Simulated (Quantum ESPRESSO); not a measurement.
## Monolayer T-TaSe2: surface electronic structure

Wanted: the bands by layer, the work function or ionisation potential, and valence spectra of monolayer T-TaSe2. The plain 1×1 cell leaves out the charge-density wave that the real sheet forms. Spin–orbit coupling is left out of the bands unless a step names it.

Calculated with Quantum ESPRESSO 7.5; DFT, PBEsol, plane waves, ultrasoft GBRV pseudopotentials, scalar-relativistic.

## Step 1: The starting structure

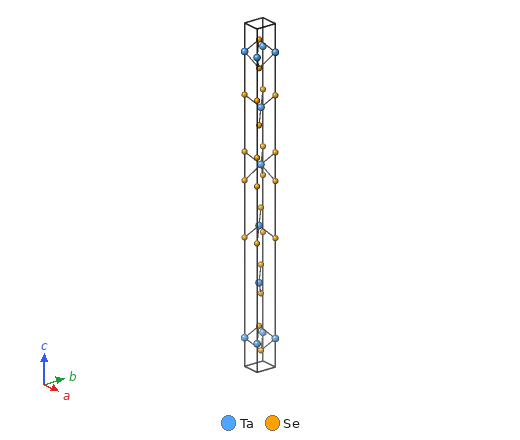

Start, viewed slightly off an axis; tantalum blue, selenium orange. This picture shows the conventional cell, with its axes. Bonds to atoms that aren't drawn are left out. Some periodic images of atoms are drawn too.

## Step 2: The crystal that the slab is cut from

The crystal itself, as given and without relaxation, is the reference for what the surface changes.

Input file scf.in:

```
&control
  calculation = 'scf'
  prefix = 'pes'
  outdir = './tmp'
  pseudo_dir = './pp'
  tprnfor = .true.
  tstress = .true.
/
&system
  ibrav = 0
  nat = 6
  ntyp = 2
  ecutwfc = 40.0
  ecutrho = 200.0
  occupations = 'smearing'
  nbnd = 29
  smearing = 'fd'
  degauss = 0.00367
/
&electrons
  conv_thr = 6e-09
  mixing_beta = 0.5
  electron_maxstep = 120
/
ATOMIC_SPECIES
Ta 180.9479 ta_pbesol_v1.uspp.F.UPF
Se 78.9710 se_pbesol_v1.uspp.F.UPF
CELL_PARAMETERS angstrom
 1.746485448 1.008333843 13.228298762
 -1.746485448 1.008333843 13.228298762
 0.000000000 -2.016667687 13.228298762
ATOMIC_POSITIONS crystal
Ta 0.083198770 0.083198770 0.083198770
Ta 0.916730940 0.916730940 0.916730940
Se 0.374826400 0.374826400 0.374826400
Se 0.208874180 0.208874180 0.208874180
Se 0.458372800 0.458372800 0.458372800
Se 0.624596920 0.624596920 0.624596920
K_POINTS automatic
8 8 8 0 0 0
```

Command:

```
> OMP_NUM_THREADS=1 mpirun -n 8 pw.x -nk 8 -in scf.in > scf.out
```

The program printed:

```text
Program PWSCF v.7.5 starts

     This program is part of the open-source Quantum ESPRESSO suite
     for quantum simulation of materials; please cite
         "P. Giannozzi et al., J. Phys.:Condens. Matter 21 395502 (2009);
         "P. Giannozzi et al., J. Phys.:Condens. Matter 29 465901 (2017);
         "P. Giannozzi et al., J. Chem. Phys. 152 154105 (2020);
          URL
     in publications or presentations arising from this work. More details at

     Parallel version (MPI & OpenMP), running on       8 processor cores
     Number of MPI processes:                 8
     Threads/MPI process:                     1

     MPI processes distributed on     1 nodes
     86325 MiB available memory on the printing compute node when the environment starts

     Current dimensions of program PWSCF are:
     Max number of different atomic species (ntypx) = 10
     Max number of k-points (npk) =  40000
     Max angular momentum in pseudopotentials (lmaxx) =  4
     Message from routine setup:
     using ibrav=0 with symmetry is DISCOURAGED, use correct ibrav instead

     K-points division:     npool     =       8
     Subspace diagonalization in iterative solution of the eigenvalue problem:
     a serial algorithm will be used

     G-vector sticks info
     --------------------
     sticks:   dense  smooth     PW     G-vecs:    dense   smooth      PW
     Sum        2619    2113    699                45065    32225    6171

     Using Slab Decomposition

     bravais-lattice index     =            0
     lattice parameter (alat)  =      25.2867  a.u.
     unit-cell volume          =     943.2377 (a.u.)^3
     number of atoms/cell      =            6
     number of atomic types    =            2
     number of electrons       =        50.00
     number of Kohn-Sham states=           29
     kinetic-energy cutoff     =      40.0000  Ry
     charge density cutoff     =     200.0000  Ry
     scf convergence threshold =      6.0E-09
     mixing beta               =       0.5000
     number of iterations used =            8  plain     mixing
     Exchange-correlation= SLA  PW   PSX  PSC
                           (   1   4  10   8   0   0   0)

     celldm(1)=  25.286685  celldm(2)=   0.000000  celldm(3)=   0.000000
     celldm(4)=   0.000000  celldm(5)=   0.000000  celldm(6)=   0.000000

     crystal axes: (cart. coord. in units of alat)
               a(1) = (   0.130518   0.075355   0.988578 )
               a(2) = (  -0.130518   0.075355   0.988578 )
               a(3) = (   0.000000  -0.150710   0.988578 )

     reciprocal axes: (cart. coord. in units 2 pi/alat)
               b(1) = (  3.830876  2.211757  0.337185 )
               b(2) = ( -3.830876  2.211757  0.337185 )
               b(3) = (  0.000000 -4.423514  0.337185 )

     PseudoPot. # 1 for Ta read from file:
     ./pp/ta_pbesol_v1.uspp.F.UPF
     Pseudo is Ultrasoft + core correction, Zval = 13.0
     Generated by new atomic code, or converted to UPF format
     Using radial grid of  921 points,  7 beta functions with:
                l(1) =   0
                l(2) =   0
                l(3) =   1
                l(4) =   1
                l(5) =   2
                l(6) =   2
                l(7) =   3
     Q(r) pseudized with  6 coefficients,  rinner =    1.300   1.300   1.300
                                                       1.300   1.300   1.300
                                                       1.300

     PseudoPot. # 2 for Se read from file:
     ./pp/se_pbesol_v1.uspp.F.UPF
     Pseudo is Ultrasoft + core correction, Zval =  6.0
     Generated by new atomic code, or converted to UPF format
     Using radial grid of  877 points,  6 beta functions with:
                l(1) =   0
                l(2) =   0
                l(3) =   1
                l(4) =   1
                l(5) =   2
                l(6) =   2
     Q(r) pseudized with  8 coefficients,  rinner =    1.300   1.300   1.300
                                                       1.300   1.300

     atomic species   valence    mass     pseudopotential
     Ta               13.00   180.94790     Ta( 1.00)
     Se                6.00    78.97100     Se( 1.00)

      6 Sym. Ops. (no inversion) found

   Cartesian axes

     site n.     atom                  positions (alat units)
         1        Ta     tau(   1) = (   0.0000000  -0.0000000   0.2467454  )
         2        Ta     tau(   2) = (   0.0000000  -0.0000000   2.7187803  )
         3        Se     tau(   3) = (  -0.0000000  -0.0000000   1.1116355  )
         4        Se     tau(   4) = (  -0.0000000  -0.0000000   0.6194653  )
         5        Se     tau(   5) = (   0.0000000  -0.0000000   1.3594119  )
         6        Se     tau(   6) = (  -0.0000000  -0.0000000   1.8523884  )

     number of k points=    65  Fermi-Dirac smearing, width (Ry)=  0.0037
                       cart. coord. in units 2pi/alat
        k(    1) = (   0.0000000   0.0000000   0.0000000), wk =   0.0039062
        k(    2) = (   0.0000000  -0.5529393   0.0421481), wk =   0.0234375
        k(    3) = (   0.0000000  -1.1058786   0.0842962), wk =   0.0234375
        k(    4) = (   0.0000000  -1.6588178   0.1264442), wk =   0.0234375
        k(    5) = (   0.0000000   2.2117571  -0.1685923), wk =   0.0117188
        k(    6) = (  -0.4788595  -0.2764696   0.0842962), wk =   0.0234375
        k(    7) = (  -0.4788595  -0.8294089   0.1264442), wk =   0.0468750
        k(    8) = (  -0.4788595  -1.3823482   0.1685923), wk =   0.0468750
        k(    9) = (  -0.4788595   2.4882268  -0.1264442), wk =   0.0468750
        k(   10) = (  -0.4788595   1.9352875  -0.0842962), wk =   0.0468750
        k(   11) = (  -0.4788595   1.3823482  -0.0421481), wk =   0.0468750
        k(   12) = (  -0.4788595   0.8294089   0.0000000), wk =   0.0234375
        k(   13) = (  -0.9577189  -0.5529393   0.1685923), wk =   0.0234375
        k(   14) = (  -0.9577189  -1.1058786   0.2107404), wk =   0.0468750
        k(   15) = (  -0.9577189   2.7646964  -0.0842962), wk =   0.0468750
        k(   16) = (  -0.9577189   2.2117571  -0.0421481), wk =   0.0468750
[...]
k(   58) = (   2.8731568   0.5529393  -0.1685923), wk =   0.0234375
        k(   59) = (   2.3942973   1.3823482  -0.1685923), wk =   0.0234375
        k(   60) = (  -0.0000000   0.0000000   0.3793327), wk =   0.0078125
        k(   61) = (  -0.0000000   3.8705750   0.0842962), wk =   0.0234375
        k(   62) = (  -0.0000000   3.3176357   0.1264442), wk =   0.0234375
        k(   63) = (   3.3520162   1.9352875  -0.2107404), wk =   0.0234375
[...]
8.8041   9.0055   9.7272  10.3260  11.4083

          k =-0.9577-0.5529 0.1686 (  4031 PWs)   bands (ev):

[...]
8.3326   8.6673  10.2022  10.3500  11.5494

          k =-0.9577-1.1059 0.2107 (  4026 PWs)   bands (ev):

[...]
8.5676   8.8605   9.9165  10.9228  11.4114

          k =-0.9577 2.7647-0.0843 (  4034 PWs)   bands (ev):

[...]
8.8485   9.5608   9.8187  11.1365  11.3550

          k =-0.9577 2.2118-0.0421 (  4027 PWs)   bands (ev):

[...]
9.1877   9.5391  10.5263  10.5410  10.9749

          k =-0.9577 1.6588 0.0000 (  4039 PWs)   bands (ev):

[...]
k =-1.4366-0.8294 0.2529 (  4021 PWs)   bands (ev):

[...]
k =-1.4366 3.0412-0.0421 (  4025 PWs)   bands (ev):

[...]
k =-1.4366 2.4882 0.0000 (  4020 PWs)   bands (ev):

[...]
k = 1.9154 1.1059-0.3372 (  4018 PWs)   bands (ev):

[...]
k = 0.0000 0.0000 0.1264 (  4068 PWs)   bands (ev):

[...]
k = 0.0000-0.5529 0.1686 (  4050 PWs)   bands (ev):

[...]
k = 0.0000-1.1059 0.2107 (  4023 PWs)   bands (ev):

[...]
k = 0.0000 2.7647-0.0843 (  4021 PWs)   bands (ev):

[...]
k = 0.0000 2.2118-0.0421 (  4003 PWs)   bands (ev):

[...]
k = 0.0000 1.6588 0.0000 (  4023 PWs)   bands (ev):

[...]
k = 0.0000 1.1059 0.0421 (  4035 PWs)   bands (ev):

[...]
k =-0.4789-0.2765 0.2107 (  4058 PWs)   bands (ev):

[...]
k =-0.4789-0.8294 0.2529 (  4028 PWs)   bands (ev):

[...]
k =-0.4789 3.0412-0.0421 (  4017 PWs)   bands (ev):

[...]
k =-0.4789 2.4882 0.0000 (  4025 PWs)   bands (ev):

[...]
k =-0.4789 1.9353 0.0421 (  4028 PWs)   bands (ev):

[...]
k =-0.4789 1.3823 0.0843 (  4023 PWs)   bands (ev):

[...]
k =-0.9577-0.5529 0.2950 (  4028 PWs)   bands (ev):

[...]
k =-0.9577 3.3176 0.0000 (  4021 PWs)   bands (ev):

[...]
k =-0.9577 2.7647 0.0421 (  4027 PWs)   bands (ev):

[...]
k =-0.9577 2.2118 0.0843 (  4024 PWs)   bands (ev):

[...]
k =-0.9577 1.6588 0.1264 (  4037 PWs)   bands (ev):

[...]
k = 2.3943 1.3823-0.2950 (  4022 PWs)   bands (ev):

[...]
k = 2.3943 0.8294-0.2529 (  4023 PWs)   bands (ev):

[...]
k = 2.3943 0.2765-0.2107 (  4025 PWs)   bands (ev):

[...]
k = 2.3943-0.2765-0.1686 (  4030 PWs)   bands (ev):

[...]
k = 1.9154 1.1059-0.2107 (  4010 PWs)   bands (ev):

[...]
k = 1.9154 0.5529-0.1686 (  4026 PWs)   bands (ev):

[...]
k = 1.4366 0.8294-0.1264 (  4020 PWs)   bands (ev):

[...]
k = 0.0000 0.0000 0.2529 (  4067 PWs)   bands (ev):

[...]
k = 0.0000-0.5529 0.2950 (  4061 PWs)   bands (ev):

[...]
k = 0.0000 3.3176 0.0000 (  4035 PWs)   bands (ev):

[...]
k = 0.0000 2.7647 0.0421 (  4024 PWs)   bands (ev):

[...]
k = 0.0000 2.2118 0.0843 (  3998 PWs)   bands (ev):

[...]
k =-0.4789-0.2765 0.3372 (  4069 PWs)   bands (ev):

[...]
k =-0.4789 3.5941 0.0421 (  4033 PWs)   bands (ev):

[...]
k =-0.4789 3.0412 0.0843 (  4019 PWs)   bands (ev):

[...]
k =-0.4789 2.4882 0.1264 (  4022 PWs)   bands (ev):

[...]
k = 2.8732 1.6588-0.2529 (  4039 PWs)   bands (ev):

[...]
k = 2.8732 1.1059-0.2107 (  4022 PWs)   bands (ev):

[...]
k = 2.8732 0.5529-0.1686 (  4038 PWs)   bands (ev):

[...]
8.8523   9.5592   9.7848  11.1375  11.4408

          k = 2.3943 1.3823-0.1686 (  4009 PWs)   bands (ev):

[...]
7.8384   8.2970  10.6920  10.8795  11.6085

          k =-0.0000 0.0000 0.3793 (  4070 PWs)   bands (ev):

[...]
8.8902   8.8902   9.2146   9.6839  11.8349

          k =-0.0000 3.8706 0.0843 (  4065 PWs)   bands (ev):

[...]
8.8490   9.3701   9.7553   9.9208  11.6166

          k =-0.0000 3.3176 0.1264 (  4039 PWs)   bands (ev):

[...]
8.2757   8.6796  10.3388  10.3494  11.5591

          k = 3.3520 1.9353-0.2107 (  4059 PWs)   bands (ev):

[...]
-5.6567  -5.1276  -4.6153  -3.9999   2.9986   3.4295   4.9604   5.6611
     6.0309   6.6412   6.8610   6.8956   7.0398   7.4289   7.7273   7.7877
     8.8573   9.3688   9.7553   9.9235  11.6191

          k = 3.3520 1.3823-0.1686 (  4028 PWs)   bands (ev):

   -60.0922 -59.3998 -26.5863 -26.5366 -26.4819 -25.8651 -25.8338 -25.8157
    -5.2905  -4.8055  -4.5062  -3.8577   3.4618   3.7577   4.5367   5.1704
     5.3553   6.0044   6.2039   6.5657   6.6359   7.0253   7.2563   7.7861
     8.8882   9.0002   9.6893  10.4683  11.2847

          k = 0.0000 0.0000-0.5058 (  4064 PWs)   bands (ev):

   -60.0950 -59.4025 -26.5168 -26.5168 -26.4967 -25.8481 -25.7963 -25.7963
    -5.8567  -5.3084  -4.6717  -4.0790   2.7481   3.2035   5.5712   5.5712
     6.4993   6.7007   6.7007   7.1066   7.7542   7.7542   8.6552   8.6552
     8.8902   8.8902   9.2675   9.6682  11.8356

     the Fermi energy is     8.7625 ev

!    total energy              =    -457.07547907 Ry
     estimated scf accuracy    <          5.1E-09 Ry
     smearing contrib. (-TS)   =      -0.00347579 Ry
     internal energy E=F+TS    =    -457.07200328 Ry

     The total energy is F=E-TS. E is the sum of the following terms:
     one-electron contribution =    -144.43024722 Ry
     hartree contribution      =      89.38701991 Ry
     xc contribution           =    -201.63081952 Ry
     ewald contribution        =    -200.39795644 Ry

     convergence has been achieved in  15 iterations

     negative rho (up, down):  1.956E-01 0.000E+00

     Forces acting on atoms (cartesian axes, Ry/au):

     atom    1 type  1   force =    -0.00000000   -0.00000000   -0.00012629
     atom    2 type  1   force =    -0.00000000    0.00000000    0.00086616
     atom    3 type  2   force =    -0.00000000    0.00000000    0.00618885
     atom    4 type  2   force =    -0.00000000    0.00000000   -0.00173329
     atom    5 type  2   force =     0.00000000   -0.00000000   -0.00645626
     atom    6 type  2   force =     0.00000000    0.00000000    0.00126084

     Total force =     0.009238     Total SCF correction =     0.000217

     Computing stress (Cartesian axis) and pressure

     negative rho (up, down):  1.956E-01 0.000E+00
          total   stress  (Ry/bohr**3)                   (kbar)     P=      -35.44
  -0.00028543  -0.00000000   0.00000000          -41.99       -0.00        0.00
  -0.00000000  -0.00028543  -0.00000000           -0.00      -41.99       -0.00
   0.00000000  -0.00000000  -0.00015195            0.00       -0.00      -22.35

     XML data file, charge density, pseudopotentials, collected wavefunctions

     Called by init_run:

     Called by electrons:

     Called by c_bands:

     Called by *egterg:

     Called by h_psi:
                                        0.00s GPU  (     698 calls)

     General routines

     Parallel routines

=------------------------------------------------------------------------------=
   JOB DONE.
=------------------------------------------------------------------------------=
```

Run time: 7.3 min. Hardware: 8 MPI ranks of Arm Neoverse V2, shared host; 58 min of CPU time.

Numbers from this step:

| Item | Value |
| --- | --- |
| free energy | -6218.8287 eV |
| Fermi energy | 8.763 eV |
| pressure | -3.544 GPa |

At this lattice the functional leaves a pressure of -3.5 GPa, which narrows the bands against the functional's own equilibrium.

The run ends at a pressure of -3.54 GPa, with forces up to 0.17 eV/Å.

(Continued in part 2 of 7.)

[Logs are printed without paths, hosts, clocks, repeated set-up lines and the standing remarks that a program may print on its own settings, such as how far it seeks lower states.]

[Hosts, paths, dates, database ids (printed as entryN), source tags and the programs' standing remarks are cut or masked in the printed files.]

[Maps of the electrostatic potential energy from the unnamed code leave out the sawtooth potential of an applied field or a dipole correction, so their vacuum need not be flat; work functions include it.]
